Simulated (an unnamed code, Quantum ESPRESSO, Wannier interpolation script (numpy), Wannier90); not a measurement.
# Berry curvature and Hall response of MnAs, part 4 of 4

Aim: the intrinsic anomalous Hall and Nernst conductivities of MnAs, and how far they are converged.

Quantum ESPRESSO and Wannier90; PBE, plane waves, spinors with spin–orbit coupling; Wannier interpolation.

So far. Step 9 (Sums over the zone): On the meshes from coarse to fine the spin Hall component x:yz at 300 K reads -92, -122 and -112 (hbar/e) S/cm. The last step changes it by about 8 %.

The database entry behind the starting cell differs from later determinations by our own check (0.1 to 0.3 % short, probably kX units), so it need not match the best structure at ambient conditions.

## Step 10: Spin Hall conductivity by postw90

Level of this step: PBE plane-wave DFT on spinors with spin-orbit coupling, PseudoDojo norm-conserving fully relativistic potentials; Wannier interpolation, rigid bands, intrinsic parts; majority spin along the axis (Wannier90).

postw90 gives one component by its own formula, as a check of size and sign.

Input file w.win:

```
(the same file with)
berry = true
berry_task = shc
shc_method = qiao
berry_kmesh = 16 16 12
shc_alpha = 1
shc_beta = 2
shc_gamma = 3
kubo_adpt_smr = false
kubo_smr_fixed_en_width = 0.02
fermi_energy_min = 12.5363
fermi_energy_max = 14.5363
fermi_energy_step = 0.1
```

Started as:

```console
$ OMP_NUM_THREADS=1 mpirun -n 4 postw90.x w > shc.out
```

Log:

```text
[excerpt: banners, tables of k-points and intermediate centres left out]
                                    SYSTEM
                                    ------
                              Lattice Vectors (Ang)
                    a_1     3.710000   0.000000   0.000000
                    a_2    -1.855000   3.212954   0.000000
                    a_3     0.000000   0.000000   5.691000
                   Unit Cell Volume:      67.83706  (Ang^3)
                        Reciprocal-Space Vectors (Ang^-1)
                    b_1     1.693581   0.977789  -0.000000
                    b_2     0.000000   1.955579   0.000000
                    b_3     0.000000  -0.000000   1.104056
 *----------------------------------------------------------------------------*
 |   Site       Fractional Coordinate          Cartesian Coordinate (Ang)     |
 +----------------------------------------------------------------------------+
 | mn   1   0.00000   0.00000   0.00000   |    0.00000   0.00000   0.00000    |
 | mn   2   0.00000   0.00000   0.50000   |    0.00000   0.00000   2.84550    |
 | as   1   0.33333   0.66667   0.25000   |   -0.00000   2.14197   1.42275    |
 | as   2   0.66667   0.33333   0.75000   |    1.85500   1.07098   4.26825    |
 *----------------------------------------------------------------------------*
 *-------------------------------- POSTW90 -----------------------------------*
 |  Number of Wannier Functions               :                52             |
 |  Number of electrons per state             :                 1             |
 |  Scissor shift applied to conduction bands :             0.000             |
 |  Number of valence bands                   :       not defined             |
 |  Fermi energy     :      21 steps from   12.536 to   14.536 eV             |
[... cut ...]
 +----------------------------------------------------------------------------+
 | Completeness relation is fully satisfied [Eq. (B1), PRB 56, 12847 (1997)]  |
 +----------------------------------------------------------------------------+
 |                  b_k Vectors (Ang^-1) and Weights (Ang^2)                  |
 |                  ----------------------------------------                  |
 |            No.         b_k(x)      b_k(y)      b_k(z)        w_b           |
 |            ---        --------------------------------     --------        |
 +----------------------------------------------------------------------------+
 |                           b_k Directions (Ang^-1)                          |
 |                           -----------------------                          |
 |            No.           x           y           z                         |
 |            ---        --------------------------------                     |
 +----------------------------------------------------------------------------+
 Reading restart information from file w.chk :
 written on   at 23:26:01 ... done
 Reading overlaps from w.mmn in get_AA_R
 Reading spin matrices from w.spn in get_SS_R : Created
 Reading spin matrices from w.spn in get_SHC_R : Created
 Reading overlaps from w.mmn in get_SHC_R
 Properties calculated in module  b e r r y
   * Spin Hall Conductivity
     Qiao's SHC (Phys.Rev.B 98.214402)
     Fermi energy scan
 Calculation started
   k-points       wall      diff
 Interpolation grid: 16 16 12
 Using fixed smearing
       fixed smearing width    0.020 eV
 Output data files related to Spin Hall conductivity:
   * w-shc-fermiscan.dat
 All done: postw90 exiting
```

The component asked for, z:xy, has its spin off the axis of the moments.

T = 0 K, mesh [16, 16, 12]. Table of spin Hall conductivity, z:xy by shift of the Fermi energy, zero at the Fermi energy typed for the model:

```
shift of the Fermi energy (eV)  spin Hall conductivity, z:xy ((hbar/e) S/cm)
                        -1.000                                           183
                        -0.900                                          11.2
                        -0.800                                          -111
                        -0.700                                          -370
                        -0.600                                           6.9
                        -0.500                                         -37.3
                        -0.400                                         -14.9
                        -0.300                                          10.8
                        -0.200                                           188
                        -0.100                                         -3632
                         0.000                                         -1652
                         0.100                                          -233
                         0.200                                         -1234
                         0.300                                          13.2
                         0.400                                          21.9
                         0.500                                          -121
                         0.600                                           297
                         0.700                                          -303
                         0.800                                           459
                         0.900                                           540
                         1.000                                          2725
```

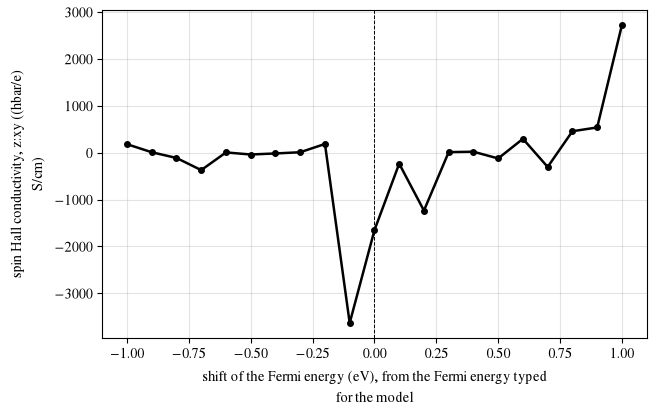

Spin Hall conductivity, z:xy, plotted against shift of the Fermi energy.

The scan is centred on the Fermi energy typed for the model. At zero temperature and on this coarse mesh it is a rough check: at zero shift it gives -1652, and the dense sum at 300 K gave -508 for this component.

## Step 11: Summary of results

```yaml
state: ferromagnetic
anomalous_hall_conductivity_at_300_k_yz_zx_xy: -105, 0, 0 S/cm
anomalous_nernst_conductivity_at_300_k: 0.32, 0, 0 A/(m K), in doubt
spin_hall_conductivity_x_yz_spin_current_field_at_300_k: -112 (hbar/e) S/cm
wannier_functions: 52, miss along the path 15 meV r.m.s. near the Fermi energy
```

At 300 K the intrinsic Hall conductivity along the spin axis is -105 S/cm (in doubt, see below). The spin Hall conductivity x:yz is -112 (hbar/e) S/cm (in doubt, see below). In doubt: the Hall value (not converged in the mesh), the Nernst value (not converged in the mesh) and the spin Hall value (on the coarsest mesh the averaging over the point group removed a part that isn't small against it). A shift of the Fermi energy by ±0.1 eV moves the largest component between -109 and -34.2 S/cm, so doping, disorder or another functional can change it much. Narrow spikes in the scan can be artefacts of the mesh. The curvature is concentrated in small spots (up to 920 Å² on the map), which is why the sums need dense meshes. The search found 5 touching points with a Chern number within 0.2 eV of the Fermi energy; their charges sum to -1, so the list is not whole. In the results only the spin Hall component with the spin along the moments is given; where spin–orbit splittings are small, it also hangs on the damping of close pairs (0.02 eV here). Only the intrinsic part is computed; wherever there are carriers, scattering adds side-jump and skew parts of either sign. The typed magnetic state was kept; it was not shown to be the lowest, and a real sample may order otherwise.

[Logs and program files are shortened in this print: banners, set-up blocks, solver, clock and traceback lines can be left out without a mark of their own.]

[Logs are printed without paths, hosts, clocks, repeated set-up lines and the standing remarks that a program may print on its own settings, such as how far it seeks lower states.]

[Hosts, paths, dates, database ids (printed as entryN), source tags and the programs' standing remarks are cut or masked in the printed files.]

[Where a cell is said to come from a database of computed structures, the database is the Materials Project.]

[Lattice constants of own cells that a recipe calls measured were typed without a cited source.]

[This study's Quantum ESPRESSO runs used version 7.5.]
